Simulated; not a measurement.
# BaS: density of states, r²SCAN, RPBE and LDA

BaS, cubic, space group Fm3̄m (No. 225); a = 6.388 Å. The same cell was run with r²SCAN, RPBE and LDA. Each set counts from its own valence-band top. Curves are smoothed (Gaussian, σ = 0.1 eV).

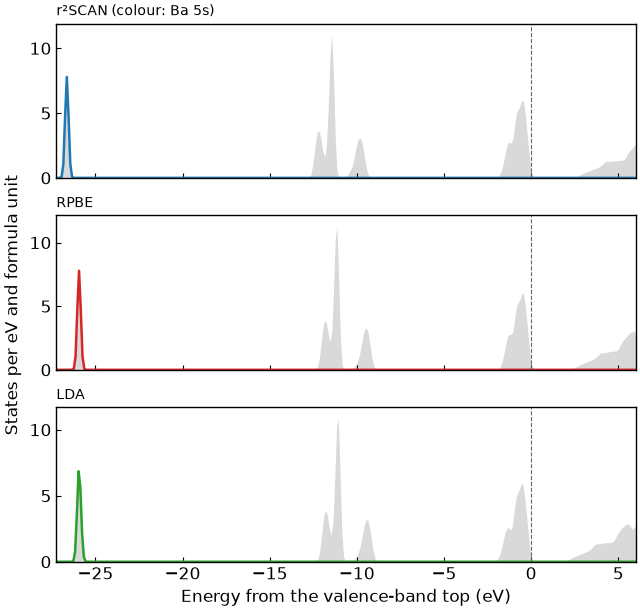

Means are taken over the group of filled bands that holds most of a shell.

| level | gap (eV) | mean energy of filled Ba 5s (eV) | mean energy of filled S 3p (eV) |
| --- | --- | --- | --- |
| r²SCAN | 2.55 | −26.64 | −0.74 |
| RPBE | 2.35 | −25.94 | −0.73 |
| LDA | 2.01 | −25.93 | −0.77 |

r²SCAN gives the widest gap, 2.55 eV, and LDA the narrowest, 2.01 eV. Counted from the valence-band top, the filled Ba 5s states lie at −25.93 eV on average with LDA and at −26.64 eV with r²SCAN.

Unless a measurement is named, the values are calculated.

Wall times of the underlying runs (SCF, bands and DOS, BaS, 2 atoms, k-mesh 8×8×8, dense mesh 14×14×14), all on 2 threads of Intel Xeon Platinum 8488C (Sapphire Rapids), shared host:

| level | cutoff | wall time |
| --- | --- | --- |
| r2SCAN | 500 eV | 13 s |
| RPBE | 420 eV | 3.1 s |
| LDA | 420 eV | 3.3 s |
